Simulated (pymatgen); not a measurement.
# Reading strain from powder lines: SrMg₂

SrMg₂ in the monoclinic space group C2/m, a = 13.100 Å, b = 3.726 Å, c = 8.376 Å and β = 109.1° (computed by DFT). Kinematic patterns for Cu Kα radiation (1.5418 Å), computed for this cell and for copies with all axes scaled by −1.0 % and +1.0 %.

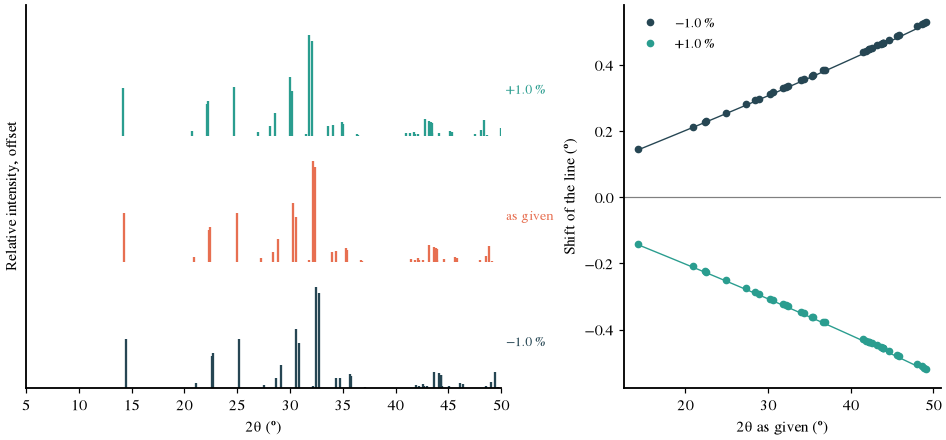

When every axis shrinks by 1.0 %, (200) at 14.31° moves by 0.15° and (601) at 49.15° by 0.53°. Differentiating Bragg's law gives Δ(2θ) = −2 tan θ · Δd/d (the curves on the right), so the same strain shifts lines at high angles most. That's why lattice constants are best taken from them. Whether SrMg₂ takes this structure at room conditions isn't tested here.

Measured cost of the runs behind these results (pymatgen, X-ray powder pattern, SrMg2): 3 runs, 1.2 s each, on 1 thread of Arm Neoverse V2, shared host.
